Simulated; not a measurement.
**Dielectric function and optical constants of TiSe2**

What colour and refractive index does TiSe2 have at this level of theory? The cell comes from an older database entry, whose edges can differ from later determinations, mostly by under a per cent.

Method: DFT, PBE, plane-wave PAW, default files, scalar-relativistic, independent-particle optical response without local fields.

## 1. Starting point

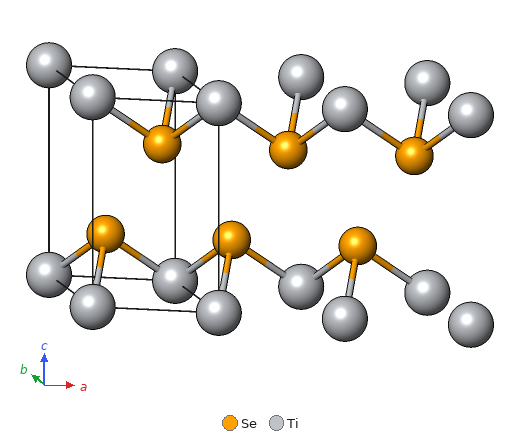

The cell as given, slightly off an axis (selenium orange, titanium light grey). 3×1×1 cells are drawn. Bonds to atoms that aren't drawn are left out. Some periodic images of atoms are drawn too.

## 2. Ground state and bands

First the ground state: is it a metal or has it a gap?

This step: DFT, PBE, plane-wave PAW, default files, scalar-relativistic, ground state.

Contents of input.yaml:

```yaml
crystal:
  lattice:
    - [3.536, 0.0, 0.0]
    - [-1.768, 3.0622658278, 0.0]
    - [0.0, 0.0, 6.004]
  atoms:
    - { symbol: Se, position: [0.6666666667, 0.3333333333, 0.7448] }
    - { symbol: Se, position: [0.3333333333, 0.6666666667, 0.2552] }
    - { symbol: Ti, position: [0.0, 0.0, 0.0] }
kpoints:
  mp_grid: { grid: [7, 7, 4] }
  band_path:
    path:
      - [[0.0, 0.0, 0.0], [0.5, 0.0, 0.0], [0.33333333, 0.33333333, 0.0], [0.0, 0.0, 0.0], [0.0, 0.0, 0.5], [0.5, 0.0, 0.5], [0.33333333, 0.33333333, 0.5], [0.0, 0.0, 0.5]]
      - [[0.5, 0.0, 0.5], [0.5, 0.0, 0.0]]
      - [[0.33333333, 0.33333333, 0.0], [0.33333333, 0.33333333, 0.5]]
    npoints: 7
scf:
  occupations: { method: fermi_dirac, width: 0.05 }
  n_extra_bands: 7
hamiltonian:
  xc: pbe
  pseudopotentials: { kind: paw }
output:
  forces: true
  stress: true
  populations: true
  write_bands: true
  write_density: true
  write_potential: true
  elf: true
  volumetric_format: npy
```

Launch:

```sh
> dft run input.yaml --threads 4 --pin off --max-ram 8192MiB --backend cpu --events-out ev --progress --plain --runs-dir out
```

Numbers of over 12 decimals in the logs are rounded to 6 here.

What it wrote:

```text
scf.n_extra_bands = 7 over 22 filled bands (N_el = 44.0): the run solves 29 bands
Engine: dft, aarch64-unknown-linux-gnu
Pseudopotentials: kind: paw
Pseudopotential: Se, paw, valence charge 16, recommended cutoff 420 eV (normal), Se.paw
Pseudopotential: Ti, paw, valence charge 12, recommended cutoff 420 eV (normal), Ti.paw
Functional definition: PBE
  parameter kappa = 0.804
  parameter beta = 0.066725
  exchange = pbe_x(kappa = kappa, mu = beta*pi^2/3)
  correlation = pbe_c(beta = beta)
Crystal: 3 atoms, lattice volume = 65.012 Å³
Basis set: ecut = 420 eV, 1287 PW (Γ), exchange–correlation on 48×48×90 points (8 copies of the dense FFT grid, shifted against one another)
Bands: 29, of which v1, the nominal top of the filled ones, is band 22 counted from 1 (21 counted from 0)
Symmetry: 12 space group operations
Space group: P-3m1 (ITA 164), of the structure as read, at distance tolerance 4.0e-5 Å
k-points: 28 of 196
Non-local potential: Se, projectors of the file, l = 0: 2, l = 1: 2, l = 2: 3, l = 3: 1
Non-local potential: Ti, projectors of the file, l = 0: 3, l = 1: 2, l = 2: 3, l = 3: 1
PAW form: soft (Blöchl's): semilocal exchange-correlation on the pseudo side does not see the compensation charge
PAW one-centre angular grid: Se, 590 points (default); XC on 64 Gauss nodes
PAW one-centre angular grid: Ti, 590 points (default); XC on 64 Gauss nodes
Initial density: superposition of atomic densities (neutral atoms: chi_scale 0, normalization atom), corrected by the library's trained network
Initial wavefunctions: pseudopotential atomic-orbital guess
Functional: x = pbe(κ = 0.804, μ = 0.219515), c = pbe(β = 0.066725)
SCF iter   1: F=—  HF=-13441.172300 eV  |F-HF|=—  |Δ(HF+E_count)|=         —  Δρ=2.05e-3  dr2=5.37e-3  ethr=1.77e-3  ⟨swp⟩=5.9  Hψ=3408  notcnv=0  defer=2
preconditioner: auto → LDOS  [metal: Δε(μ)=0.119 eV  Ē_g=8.632 eV  σ=0.050 eV  W_gap=0.49  n_scr=22 (ndim 8)  ℏωp=18.4 eV  f_vac=0.032  D(μ)=1.08/eV (n_scr^D=2)  β→1.0]
SCF iter   2: F=—  HF=-13441.173248 eV  |F-HF|=—  |Δ(HF+E_count)|=   9.48e-4  Δρ=2.46e-3  dr2=8.72e-3  ethr=1.22e-5  ⟨swp⟩=2.0  Hψ=1196  notcnv=0  defer=19
SCF iter   3: F=—  HF=-13441.172415 eV  |F-HF|=—  |Δ(HF+E_count)|=   8.33e-4  Δρ=4.46e-4  dr2=2.28e-4  ethr=1.22e-5  ⟨swp⟩=2.0  Hψ=907  notcnv=0  defer=19
SCF iter   4: F=—  HF=-13441.172391 eV  |F-HF|=—  |Δ(HF+E_count)|=   2.43e-5  Δρ=2.68e-5  dr2=4.69e-7  ethr=5.19e-7  ⟨swp⟩=1.3  Hψ=798  notcnv=0  defer=19
SCF iter   5: F=—  HF=-13441.172394 eV  |F-HF|=—  |Δ(HF+E_count)|=   2.97e-6  Δρ=1.49e-5  dr2=2.03e-7  ethr=1.07e-9  ⟨swp⟩=2.1  Hψ=1409  notcnv=0  defer=19
SCF iter   6: F=-13441.172394 eV  HF=-13441.172394 eV  |F-HF|=2.40e-9  |Δ(HF+E_count)|=   7.14e-8  Δρ=2.62e-6  dr2=4.19e-9  ethr=2.27e-10  ⟨swp⟩=10.7  Hψ=5054  notcnv=0
SCF 1 converged in 6 iterations: F = -13441.172394 eV  dr2 = 4.19e-9
  greatest PAW one-centre occupation: 1.000 electrons in one spin orbital (limit 2), on the Se atom at site 1 (counted from 0), in its partial waves of l = 2
NSCF: frozen V_eff on 66 k-points
SCF converged after 6 iterations
Free energy (F): -13441.172394 eV
Harris-Foulkes:  -13441.172394 eV  (|F-HF|=2.40e-9)
Internal energy: -13441.163368 eV  (E = F + TS)
E sigma→0 (E₀):  -13441.167881 eV
Entropy (-TS):   -0.009026 eV (-3.009 meV/atom)
Fermi energy:    9.675886 eV
--- Per-component energies (eV) ---
  E_band       = -922.458040
  E_kinetic    = 509.518736
  E_local      = -5777.826036  (includes V_loc(G=0)·N_el)
  E_nonlocal   = -1185.005951
  E_hartree    = 2790.798275
  E_xc         = -307.004375
  E_vxc        = -319.792096  (∫ρ·V_xc dr)
  E_paw        = -4868.996121  (= ΣΔE_a)
  E_vpaw       = 269.051955  (= ΣTr[D̂ρ^β])
  E_aug_tail   = -0.001079  (compensation charges beyond the density's cutoff)
  E_ewald      = -4602.646816
  E_smearing   = -0.009026  (= −TS)
  E_closure    = 0.000000  (closes the sum)
  Σ components = -13441.172394   (vs F -13441.172394, Δ=0.00e0)
--- Forces (eV/Å), atoms counted from 1 ---
  atom   1  Se    -0.00000000     0.00000000    -0.08281051
  atom   2  Se     0.00000000    -0.00000000     0.08281051
  atom   3  Ti    -0.00000000     0.00000000     0.00000000
  max |Σ_I F_I| component: 2.78e-17 eV/Å
--- Stress (GPa, compression-positive) ---
        0.916779       0.000000      -0.000000
        0.000000       0.916779      -0.000000
       -0.000000      -0.000000       2.436861
  P = ⅓ Tr σ = 1.4235 GPa (14.235 kbar)
--- Band table (eV; the first three rows and the last of 28) ---
  k-point 0: bands = [... 18 lower, 7.3461, 9.8379, 10.1263, 10.1263, 10.1269, 10.1269, 10.3166, 12.9783, ... 3 higher]
  k-point 1: bands = [... 18 lower, 7.3733, 8.4861, 10.0112, 10.0112, 10.1223, 10.1223, 10.7706, 13.1412, ... 3 higher]
  k-point 2: bands = [... 18 lower, 7.4017, 7.4017, 9.9068, 9.9068, 10.1130, 10.1130, 10.8883, 13.3020, ... 3 higher]
  k-point 27: bands = [... 18 lower, 6.2985, 6.6754, 7.6119, 7.6205, 10.6522, 10.8288, 11.1359, 12.7118, ... 3 higher]
--- Löwdin populations: 3 sites ---
  site symbol       q [e]
     0     Se     16.2821
     1     Se     16.2821
     2     Ti     11.2870
  spilling = 0.003380 (of n_electrons = 44.000000)
```

Wall time 1.5 s (4 threads of Arm Neoverse V2, shared host); peak memory 0.39 GiB.

In the SCF lines HF is the Harris–Foulkes energy and dr2 the Hartree energy of the density residual, in eV; the loop may stop once dr2 is under the threshold and the program's other checks hold. Hψ counts applications of the Hamiltonian.

Read-outs, printed or worked out from the files:

| Property | Result |
| --- | --- |
| free energy | -13441.1724 eV |
| Fermi energy | 9.676 eV |
| electrons | 44 |
| symmetry operations | 12 |
| pressure | 1.423 GPa |
| volume | 65.01 Å³ |
| gap on the path | 0 eV |

There are states at the Fermi level within the smearing, so the occupations stay smeared and the carriers get a Drude term. The cell is left with a pressure of 1.4 GPa and forces up to 0.08 eV/Å, as it stands unrelaxed at this level.

The electronic bands at the labelled points (eV, zero at the Fermi level; # counts the bands kept):

| point | #3 | #4 | #5 | #6 | #7 | #8 | #9 | #10 |
| --- | --- | --- | --- | --- | --- | --- | --- | --- |
| Γ | -2.33 | 0.16 | 0.45 | 0.45 | 0.45 | 0.45 | 0.64 | 3.30 |
| M | -2.78 | -2.72 | -2.30 | -1.41 | 0.09 | 1.34 | 1.73 | 3.19 |
| K | -3.97 | -2.59 | -2.59 | -2.40 | 1.09 | 1.62 | 1.62 | 2.57 |
| Γ | -2.33 | 0.16 | 0.45 | 0.45 | 0.45 | 0.45 | 0.64 | 3.30 |
| A | -2.27 | -2.27 | 0.23 | 0.23 | 0.44 | 0.44 | 1.21 | 3.63 |
| L | -2.72 | -2.51 | -1.23 | -1.01 | -0.17 | 1.34 | 1.70 | 3.08 |
| H | -3.82 | -3.15 | -2.10 | -2.10 | 1.10 | 1.25 | 1.25 | 3.39 |
| A | -2.27 | -2.27 | 0.23 | 0.23 | 0.44 | 0.44 | 1.21 | 3.63 |
| jump to L | -2.72 | -2.51 | -1.23 | -1.01 | -0.17 | 1.34 | 1.70 | 3.08 |
| M | -2.78 | -2.72 | -2.30 | -1.41 | 0.09 | 1.34 | 1.73 | 3.19 |
| jump to K | -3.97 | -2.59 | -2.59 | -2.40 | 1.09 | 1.62 | 1.62 | 2.57 |
| H | -3.82 | -3.15 | -2.10 | -2.10 | 1.10 | 1.25 | 1.25 | 3.39 |

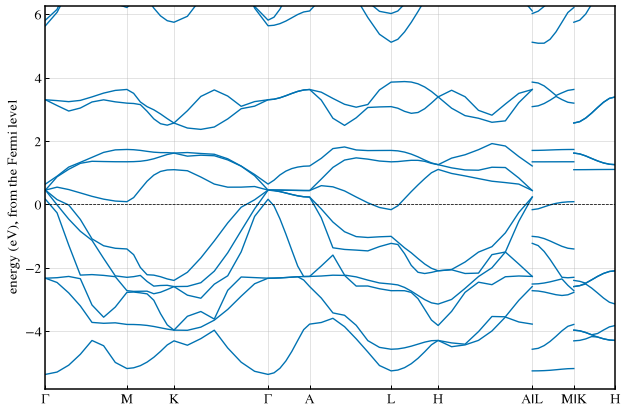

Electronic bands along the path.

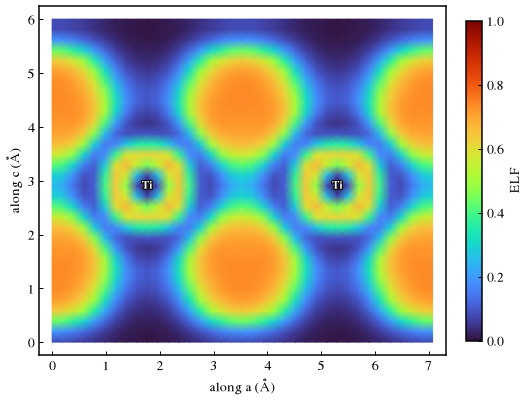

ELF in the ac plane at fractional y = 0.000, with atoms of Ti within 0.2 Å of it. It is the smooth field of the valence electrons, not physical close to the nuclei. The map starts off the cell's origin, so that atoms lie inside it.

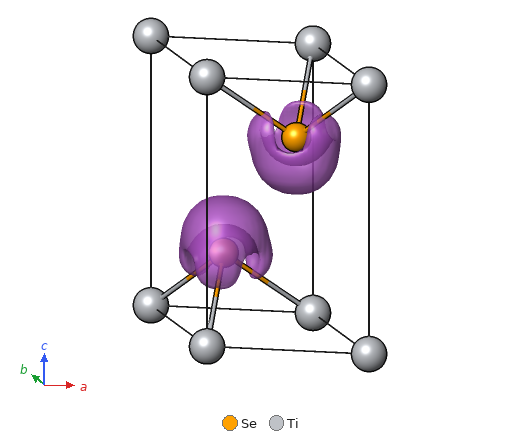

Surface of ELF = 0.78. Bonds to atoms that aren't drawn are left out.

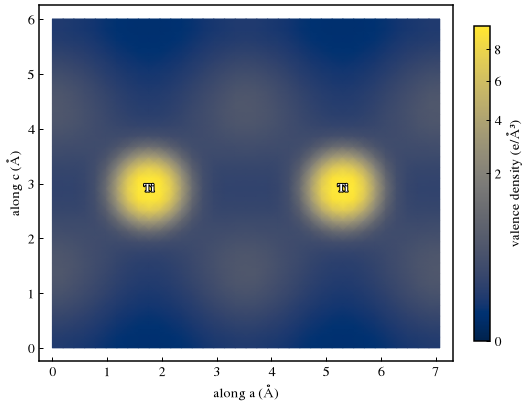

Valence density in the ac plane at fractional y = 0.000, with atoms of Ti within 0.2 Å of it. It is the smooth field of the valence electrons, not physical close to the nuclei. The map starts off the cell's origin, so that atoms lie inside it. The colour scale is stretched toward low values.

## 3. Spectrum

With the density converged, the vertical transitions are summed over the zone.

This step: DFT, PBE, plane-wave PAW, default files, scalar-relativistic, independent-particle optical response without local fields.

input.yaml, the sections that differ from step 2:

```yaml
kpoints:
  mp_grid: { grid: [10, 10, 5] }
scf:
  occupations: { method: fermi_dirac, width: 0.05 }
output:
  optics:
    e_range: [0, 20]
    de: 0.05
    sigma: 0.1
    drude_damping: 0.05
    nscf_kmesh: { grid: [15, 15, 7] }
    bands: { spectra_wanted_up_to: 20 }
# crystal, hamiltonian: as in step 2
```

What it wrote:

```text
[...]
Crystal: 3 atoms, lattice volume = 65.012 Å³
Basis set: ecut = 420 eV, 1287 PW (Γ)
Bands: 27, of which v1, the nominal top of the filled ones, is band 22 counted from 1 (21 counted from 0)
Symmetry: 12 space group operations
[...]
k-points: 58 of 500
[...]
SCF iter   1: F=—  HF=-13441.176666 eV  |F-HF|=—  |Δ(HF+E_count)|=         —  Δρ=2.63e-3  dr2=9.72e-3  ethr=1.77e-3  ⟨swp⟩=5.7  Hψ=5846  notcnv=0
[...]
SCF iter   9: F=-13441.176670 eV  HF=-13441.176670 eV  |F-HF|=3.64e-12  |Δ(HF+E_count)|=  8.19e-11  Δρ=2.60e-8  dr2=4.47e-13  ethr=1.00e-12  ⟨swp⟩=3.0  Hψ=3408  notcnv=0
SCF 1 converged in 9 iterations: F = -13441.176670 eV  dr2 = 4.47e-13
[...]
NSCF: frozen V_eff on 165 k-points
output.optics: what the bands over the 60 summed would add to eps1, eps2 and the energy-loss function is held between a lower and an upper bound (7 Lanczos steps). eps1, eps2 and their loss function (loss_summed_bands) are given on every row as the summed bands alone make them. Along an axis, on a row where the two bounds hold the loss function to about 1 % of the greater of itself and 0.5 % of |1/eps|, its cell (loss_completed) is given, with the completed eps1 and eps2 that it is formed of (a cell that is left empty reads nan in the table and null in the record). The two bounds hold it so along every axis on all 400 rows up to 20.000 eV. [rest of the remark cut]
SCF converged after 9 iterations
Free energy (F): -13441.176670 eV
[...]
Internal energy: -13441.170749 eV  (E = F + TS)
E sigma→0 (E₀):  -13441.173709 eV
Entropy (-TS):   -0.005921 eV (-1.974 meV/atom)
Fermi energy:    9.654249 eV
[...]
--- Band table (eV; the first three rows and the last of 58) ---
  k-point 0: bands = [... 18 lower, 7.3436, 9.8399, 10.1168, 10.1168, 10.1309, 10.1309, 10.3088, 12.9745, ... 1 higher]
  k-point 1: bands = [... 18 lower, 7.3622, 8.8402, 10.0485, 10.0485, 10.1157, 10.1157, 10.6993, 13.0875, ... 1 higher]
  k-point 2: bands = [... 18 lower, 7.3935, 7.4505, 9.9309, 9.9309, 10.1048, 10.1048, 10.8652, 13.2677, ... 1 higher]
  k-point 57: bands = [... 18 lower, 6.0616, 6.7015, 7.5100, 7.6028, 10.6885, 10.8813, 11.0825, 12.7167, ... 1 higher]
```

Elapsed: 6.6 min, on 4 threads; peak memory 2 GiB.

Read-outs, printed or worked out from the files:

| Quantity | Value |
| --- | --- |
| main peak of the optical conductivity above 1 eV, first axis | 9.240 eV |
| Drude plasma energy, first axis | 2.676 eV |
| bands summed | 60 |
| spectra valid up to | 30.21 eV |
| program's estimate of the k-sum error in Im epsilon | 0.03 % |
| electrons in the f-sum | 20.72 |

The Im ε has structure finer than the step of the table below, so its rows give means over 2 eV, whole bins alone (the curve runs from 0.3 to 20 eV). Peaks (eV: height): E ∥ x or y 1.2: 35.3, 3.3: 12.3, 9.2: 5.69; E ∥ z 1.3: 9.31, 3.7: 14.6, 8.4: 7.33.

Im ε against photon energy; means over each step:

| photon energy (eV) | E ∥ x or y | E ∥ z |
| --- | --- | --- |
| 2 | 16.6 | 7.02 |
| 4 | 10.3 | 11.5 |
| 6 | 3.66 | 5.08 |
| 8 | 3.89 | 5.45 |
| 10 | 4.33 | 4.05 |
| 12 | 2.55 | 2.67 |
| 14 | 1.56 | 1.35 |
| 16 | 0.682 | 0.614 |
| 18 | 0.361 | 0.418 |

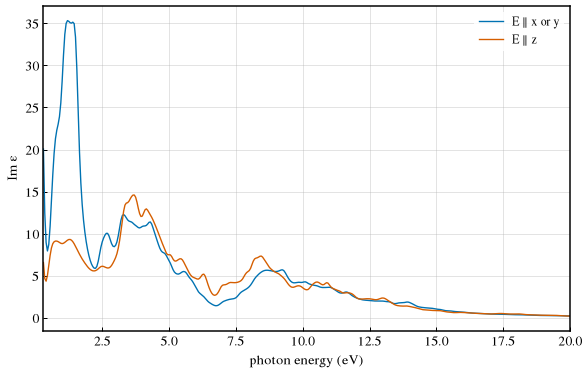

Im ε, plotted against photon energy.

(Part 1 of 2 ends here.)

[Logs are printed without paths, hosts, clocks, repeated set-up lines and the standing remarks that a program may print on its own settings, such as how far it seeks lower states.]

[Hosts, paths, dates, database ids (printed as entryN), source tags and the programs' standing remarks are cut or masked in the printed files.]
